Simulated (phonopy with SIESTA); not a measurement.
# How the atoms of SnO vibrate

Romarchite (SnO) in the tetragonal space group P4/nmm, a = 3.766 Å and c = 4.637 Å. The arrows show how the atoms move in one of the vibrations at the zone centre; half a period later all arrows turn round. Modes computed with LDA in SIESTA and phonopy from the forces in 1 × 1 × 1 supercells with displaced atoms (8 × 8 × 6 k-points for the unit cell).

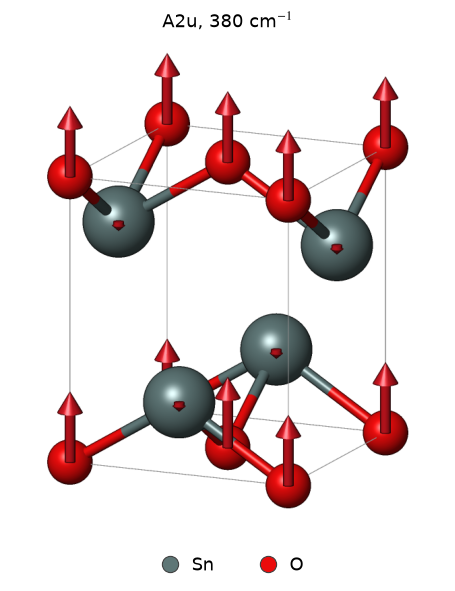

The A2u mode at 380 cm⁻¹: O has 88 % of the kinetic energy.

Run time: 70 s on 4 threads of Arm Neoverse V2, shared host (SIESTA, forces on displaced supercells, LDA, SnO, 4 atoms, k-mesh 8×8×6, basis DZP, supercell 1×1×1).
